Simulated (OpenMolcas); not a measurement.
Multiconfigurational calculation, with input and output: Ni⁴⁺

- system: Ni⁴⁺, among 5 point charges of −1 e at 2.14 Å, trigonal bipyramid (D3h), axial distortion 1.04, whose field is part of the energies.
- method: state-averaged SS-CASPT2, IPEA shift 0.25, imaginary shift 0.1 hartree, closed shells 3s 3p correlated, active space 6 electrons in the shell 3d, basis ANO-RCC-VDZP, DKH2 scalar Hamiltonian, spin-orbit coupling by RASSI with atomic mean-field integrals (OpenMolcas)

**The program's output (extracts)**
```
--- CASPT2 ---
Orbital specifications:
      -----------------------

      Symmetry species                           1
                                                 a
      Frozen orbitals                            5
      Inactive orbitals                          4
      Active orbitals                            5
      Secondary orbitals                        20
      Deleted orbitals                           0
      Number of basis functions                 34
Type of calculation                        SS-CASPT2
      Fock operator                              state-specific
      IPEA shift                                 0.25
      Real shift                                 0.00
      Imaginary shift                            0.10
      The input orbitals will be transformed to quasi-canonical
Reference energy:       -1519.8720270657
      E2 (Non-variational):      -0.2938036360
      Shift correction:          -0.0000507739
      E2 (Variational):          -0.2938544100
      Total energy:           -1520.1658814756
      Residual norm:              0.0000004531
      Reference weight:           0.96534
      Contributions to the CASPT2 correlation energy
      Active & Virtual Only:         -0.0839872512
      One Inactive Excited:          -0.1465888843
      Two Inactive Excited:          -0.0632275006
Reference energy:       -1519.8720270646
      E2 (Non-variational):      -0.2938053749
      Shift correction:          -0.0000507827
      E2 (Variational):          -0.2938561576
      Total energy:           -1520.1658832222
      Residual norm:              0.0000004531
      Reference weight:           0.96534
      Contributions to the CASPT2 correlation energy
      Active & Virtual Only:         -0.0839885965
      One Inactive Excited:          -0.1465892779
      Two Inactive Excited:          -0.0632275006
::    CASPT2 Root  1     Total energy:  -1520.16588148
::    CASPT2 Root  2     Total energy:  -1520.16588322
::    CASPT2 Root  3     Total energy:  -1520.16571214
::    CASPT2 Root  4     Total energy:  -1520.16571216
::    CASPT2 Root  5     Total energy:  -1520.16156538
--- CASPT2 ---
Orbital specifications:
      -----------------------

      Symmetry species                           1
                                                 a
      Frozen orbitals                            5
      Inactive orbitals                          4
      Active orbitals                            5
      Secondary orbitals                        20
      Deleted orbitals                           0
      Number of basis functions                 34
Type of calculation                        SS-CASPT2
      Fock operator                              state-specific
      IPEA shift                                 0.25
      Real shift                                 0.00
      Imaginary shift                            0.10
      The input orbitals will be transformed to quasi-canonical
Reference energy:       -1519.7404185452
      E2 (Non-variational):      -0.2970952700
      Shift correction:          -0.0000504347
      E2 (Variational):          -0.2971457046
      Total energy:           -1520.0375642499
      Residual norm:              0.0000001637
      Reference weight:           0.96505
      Contributions to the CASPT2 correlation energy
      Active & Virtual Only:         -0.0828114802
      One Inactive Excited:          -0.1573508566
      Two Inactive Excited:          -0.0569329332
Reference energy:       -1519.7399335480
      E2 (Non-variational):      -0.2976015980
      Shift correction:          -0.0000508343
      E2 (Variational):          -0.2976524323
      Total energy:           -1520.0375859803
      Residual norm:              0.0000001384
      Reference weight:           0.96489
      Contributions to the CASPT2 correlation energy
      Active & Virtual Only:         -0.0829239152
      One Inactive Excited:          -0.1577597395
      Two Inactive Excited:          -0.0569179433
::    CASPT2 Root  1     Total energy:  -1520.03756425
::    CASPT2 Root  2     Total energy:  -1520.03758598
::    CASPT2 Root  3     Total energy:  -1520.03758638
::    CASPT2 Root  4     Total energy:  -1520.03776747
::    CASPT2 Root  5     Total energy:  -1520.03776650
::    CASPT2 Root  6     Total energy:  -1520.03635118
::    CASPT2 Root  7     Total energy:  -1520.03635607
::    CASPT2 Root  8     Total energy:  -1520.03626877
::    CASPT2 Root  9     Total energy:  -1520.03626862
::    CASPT2 Root 10     Total energy:  -1520.03536788
::    CASPT2 Root 11     Total energy:  -1520.03537186
::    CASPT2 Root 12     Total energy:  -1520.04125968
::    CASPT2 Root 13     Total energy:  -1520.04209280
::    CASPT2 Root 14     Total energy:  -1520.04209276
::    CASPT2 Root 15     Total energy:  -1520.02960116
::    CASPT2 Root 16     Total energy:  -1520.02960100
::    CASPT2 Root 17     Total energy:  -1520.02912607
::    CASPT2 Root 18     Total energy:  -1520.02912605
::    CASPT2 Root 19     Total energy:  -1520.02983771
::    CASPT2 Root 20     Total energy:  -1520.02792297
::    CASPT2 Root 21     Total energy:  -1520.02802673
::    CASPT2 Root 22     Total energy:  -1520.00865768
::    CASPT2 Root 23     Total energy:  -1520.00865814
::    CASPT2 Root 24     Total energy:  -1520.00769499
::    CASPT2 Root 25     Total energy:  -1520.00781311
::    CASPT2 Root 26     Total energy:  -1520.00669722
::    CASPT2 Root 27     Total energy:  -1520.00669722
::    CASPT2 Root 28     Total energy:  -1520.00706498
::    CASPT2 Root 29     Total energy:  -1520.00706671
::    CASPT2 Root 30     Total energy:  -1520.00614290
--- CASPT2 ---
Orbital specifications:
      -----------------------

      Symmetry species                           1
                                                 a
      Frozen orbitals                            5
      Inactive orbitals                          4
      Active orbitals                            5
      Secondary orbitals                        20
      Deleted orbitals                           0
      Number of basis functions                 34
Type of calculation                        SS-CASPT2
      Fock operator                              state-specific
      IPEA shift                                 0.25
      Real shift                                 0.00
      Imaginary shift                            0.10
      The input orbitals will be transformed to quasi-canonical
Reference energy:       -1519.6746220205
      E2 (Non-variational):      -0.2966173499
      Shift correction:          -0.0000496133
      E2 (Variational):          -0.2966669632
      Total energy:           -1519.9712889837
      Residual norm:              0.0000001390
      Reference weight:           0.96535
      Contributions to the CASPT2 correlation energy
      Active & Virtual Only:         -0.0816201782
      One Inactive Excited:          -0.1610034870
      Two Inactive Excited:          -0.0539936847
Reference energy:       -1519.6746220205
      E2 (Non-variational):      -0.2965531938
      Shift correction:          -0.0000496474
      E2 (Variational):          -0.2966028412
      Total energy:           -1519.9712248617
      Residual norm:              0.0000001385
      Reference weight:           0.96535
      Contributions to the CASPT2 correlation energy
      Active & Virtual Only:         -0.0815793798
      One Inactive Excited:          -0.1609801310
      Two Inactive Excited:          -0.0539936831
::    CASPT2 Root  1     Total energy:  -1519.97128898
::    CASPT2 Root  2     Total energy:  -1519.97122486
::    CASPT2 Root  3     Total energy:  -1519.97276715
::    CASPT2 Root  4     Total energy:  -1519.97276747
::    CASPT2 Root  5     Total energy:  -1519.97244946
::    CASPT2 Root  6     Total energy:  -1519.97245165
::    CASPT2 Root  7     Total energy:  -1519.97096236
::    CASPT2 Root  8     Total energy:  -1519.97097785
::    CASPT2 Root  9     Total energy:  -1519.97137868
::    CASPT2 Root 10     Total energy:  -1519.97138062
::    CASPT2 Root 11     Total energy:  -1519.97154656
::    CASPT2 Root 12     Total energy:  -1519.96796800
::    CASPT2 Root 13     Total energy:  -1519.96811426
::    CASPT2 Root 14     Total energy:  -1519.97141983
::    CASPT2 Root 15     Total energy:  -1519.97141933
::    CASPT2 Root 16     Total energy:  -1519.96997775
::    CASPT2 Root 17     Total energy:  -1519.96961879
::    CASPT2 Root 18     Total energy:  -1519.96961873
::    CASPT2 Root 19     Total energy:  -1519.96652631
::    CASPT2 Root 20     Total energy:  -1519.96645571
::    CASPT2 Root 21     Total energy:  -1519.96543605
::    CASPT2 Root 22     Total energy:  -1519.96543481
::    CASPT2 Root 23     Total energy:  -1519.94432338
::    CASPT2 Root 24     Total energy:  -1519.93918991
::    CASPT2 Root 25     Total energy:  -1519.93918990
::    CASPT2 Root 26     Total energy:  -1519.93648397
::    CASPT2 Root 27     Total energy:  -1519.93651604
::    CASPT2 Root 28     Total energy:  -1519.93613242
::    CASPT2 Root 29     Total energy:  -1519.89201379
::    CASPT2 Root 30     Total energy:  -1519.89094332
```

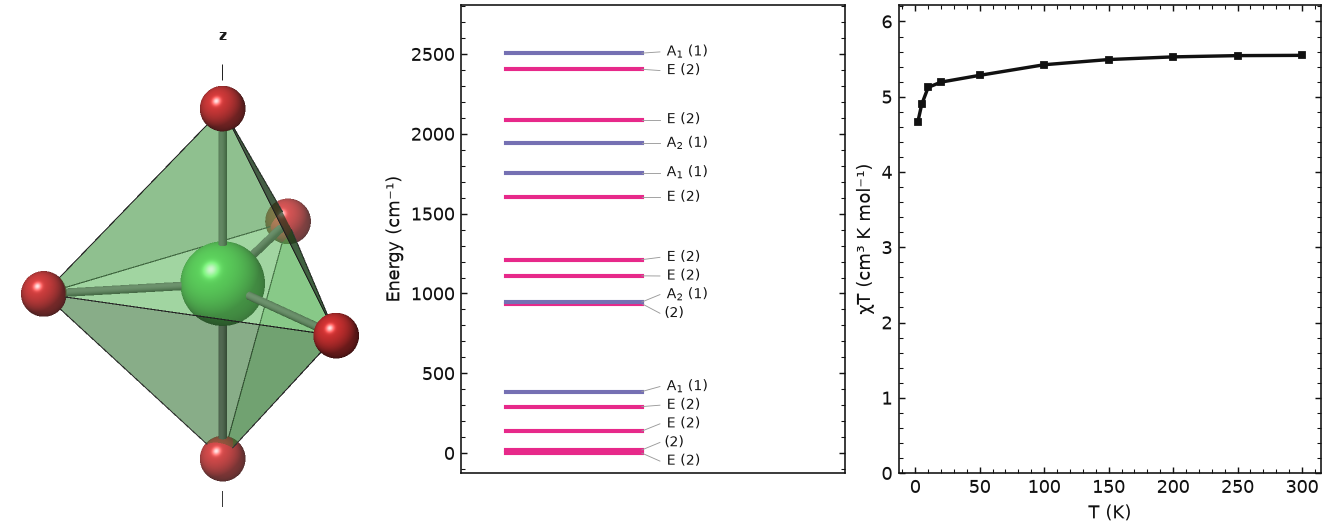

*Ni⁴⁺ (3d⁶) among 5 point charges of −1 e at 2.14 Å, arranged as: trigonal bipyramid (D3h), axial distortion 1.04, with its levels and susceptibility. Labels give the representation in O, Td, D4 or D3 as the site allows (double group for half-integer spin) where it could be assigned and, in brackets, the degeneracy; spin-free states, where drawn, share the zero of the spin-orbit levels. Powder susceptibility by Van Vleck's formula.*

The ground level is E, doubly degenerate, 100 % from states of spin multiplicity 5. Its principal g values are 0.00, 0.00 and 12.00, easy-axis. The next level lies at 20 cm⁻¹. χT is 4.67 cm³ K mol⁻¹ at 2 K and 5.55 at 300 K, an effective moment of 6.66 μB.

**Input file**
```
&GATEWAY
Coord
1

Ni 0.0 0.0 0.0
Basis=ANO-RCC-VDZP
Group=NoSym
NoMove
AngMom=0.0 0.0 0.0
AMFI
XField
5 Angstrom 0
2.140000 0.000000 0.000000 -1.000000
-1.070000 1.853294 0.000000 -1.000000
-1.070000 -1.853294 0.000000 -1.000000
0.000000 0.000000 2.225600 -1.000000
0.000000 0.000000 -2.225600 -1.000000
&SEWARD
&RASSCF
FileOrb=start.orb
Symmetry=1
Spin=5
nActEl=6 0 0
Inactive=9
Ras2=5
CIRoot=5 5 1
SDav=5
CIMx=300
Iter=120 100
PrWF=0.3
OrbListing=Nothing
MaxOrb=0
>>> COPY $Project.JobIph JOB001
&RASSCF
FileOrb=start.orb
Symmetry=1
Spin=3
nActEl=6 0 0
Inactive=9
Ras2=5
CIRoot=45 45 1
SDav=45
CIMx=300
Iter=120 100
PrWF=0.3
OrbListing=Nothing
MaxOrb=0
>>> COPY $Project.JobIph JOB002
&RASSCF
FileOrb=start.orb
Symmetry=1
Spin=1
nActEl=6 0 0
Inactive=9
Ras2=5
CIRoot=50 50 1
SDav=50
CIMx=300
Iter=120 100
PrWF=0.3
OrbListing=Nothing
MaxOrb=0
>>> COPY $Project.JobIph JOB003
&RASSI
NrOfJobIphs=3 5 45 50
1 2 3 4 5
1 2 3 4 5 6 7 8 9 10 11 12 13 14 15 16 17 18 19 20 21 22 23 24 25 26 27
28 29 30 31 32 33 34 35 36 37 38 39 40 41 42 43 44 45
1 2 3 4 5 6 7 8 9 10 11 12 13 14 15 16 17 18 19 20 21 22 23 24 25 26 27
28 29 30 31 32 33 34 35 36 37 38 39 40 41 42 43 44 45 46 47 48 49 50
IphNames
JOB001
JOB002
JOB003
EJob
SpinOrbit
DIPRint=1.0
SOCoupling=1000.0
Subsets=2
Property=9
'ANGMOM' 1 'ANGMOM' 2 'ANGMOM' 3 'MLTPL  1' 1 'MLTPL  1' 2 'MLTPL  1' 3
'AMFI' 1 'AMFI' 2 'AMFI' 3
SOProperty=3
'ANGMOM' 1 'ANGMOM' 2 'ANGMOM' 3
>>> COPY JOB001 $Project.JobIph
&CASPT2
Multistate=5 1 2 3 4 5
NoMult
Frozen=5
IPEA=0.25
Imaginary=0.1
MaxIter=60
WThr=0.0 0.3 0.05
PrWF=0.5
NoMix
>>> COPY JOB002 $Project.JobIph
&CASPT2
Multistate=45 1 2 3 4 5 6 7 8 9 10 11 12 13 14 15 16 17 18 19 20 21 22
23 24 25 26 27 28 29 30 31 32 33 34 35 36 37 38 39 40 41 42 43 44 45
NoMult
Frozen=5
IPEA=0.25
Imaginary=0.1
MaxIter=60
WThr=0.0 0.3 0.05
PrWF=0.5
NoMix
>>> COPY JOB003 $Project.JobIph
&CASPT2
Multistate=50 1 2 3 4 5 6 7 8 9 10 11 12 13 14 15 16 17 18 19 20 21 22
23 24 25 26 27 28 29 30 31 32 33 34 35 36 37 38 39 40 41 42 43 44 45 46
47 48 49 50
NoMult
Frozen=5
IPEA=0.25
Imaginary=0.1
MaxIter=60
WThr=0.0 0.3 0.05
PrWF=0.5
NoMix
```

The file start.orb holds starting orbitals from an earlier step. A driver script formed the levels outside the program, from RASSI's spin-orbit matrix and the CASPT2 energies (for multi-state variants, the effective Hamiltonian), averaged over the components of each term or state. The log and the time are those of the CASPT2 step.

Run as:
```bash
OMP_NUM_THREADS=1 MOLCAS_MEM=1689 MOLCAS_PROJECT=a pymolcas a.inp > a.log  # once for each step of the input, in one work folder
```

**Summary**

- outcome: converged
- energy of the lowest spin-free term: −1520.16588 hartree
- energy of the lowest spin-orbit level: −1520.17029 hartree
- CASPT2 correlation energy: −0.2939 hartree
- largest spread among components of a term: 32.1 cm⁻¹
- lowest reference weight: 0.956
- hardware: 1 thread of Arm Neoverse V1, 24 GiB of memory available, shared host
- wall time: 8.4 s

**Notes**

Caveats: point charges lack covalency, field too small at true ligand charges; small active space favours high spin, ground spin may be wrong.
